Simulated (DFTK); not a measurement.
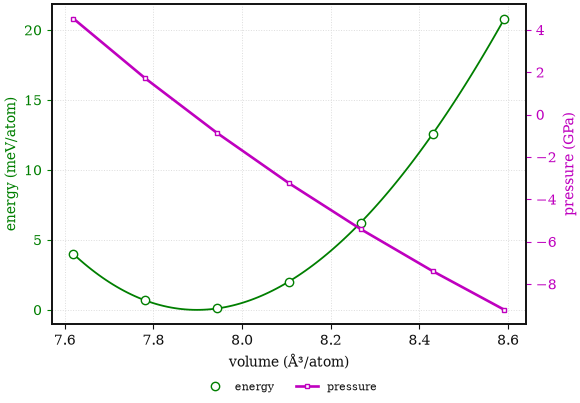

The picture above shows the energy and pressure against volume for Be, space group P6_3/mmc (No. 194).

Cell as given: a = 2.285 Å, b = 2.285 Å, c = 3.584 Å, α = 90.00°, β = 90.00°, γ = 120.00°; 2 atoms.

Method: plane-wave DFT, no spin polarisation; energies at scaled volumes of the given cell, shape and fractions fixed, counted from the fit's minimum, third-order Birch-Murnaghan fit (DFTK 0.8.2). Level: AM05.

```
       setting                         value
        k mesh                         8×8×5
   occupations                   Fermi–Dirac
smearing width                       0.05 eV
    potentials  dojo sr pbesol 0.4 stringent
   wave cutoff                       1442 eV
```

Q: What equilibrium volume and bulk modulus follow from the curve?

A: A third-order Birch–Murnaghan fit gives V0 = 7.90 Å³/atom, B0 = 124 GPa and B′ = 3.3.

Q: How does the pressure vary with volume?

A: It falls from 4.53 GPa at volume 7.6192 Å³/atom to −9.22 GPa at 8.5918 Å³/atom, and changes sign near 7.89 Å³/atom.

Caveats: coarse k mesh; shape and atomic fractions are frozen while scaling, which makes layered, chain and framework solids too stiff.

Time and hardware: the AM05 equation of state behind this (2 atoms in its input) needed 2.9 min of wall time on one thread of Intel Xeon Platinum 8488C (Sapphire Rapids). Command: `julia --threads=1 run.jl`. The host was shared with other jobs.
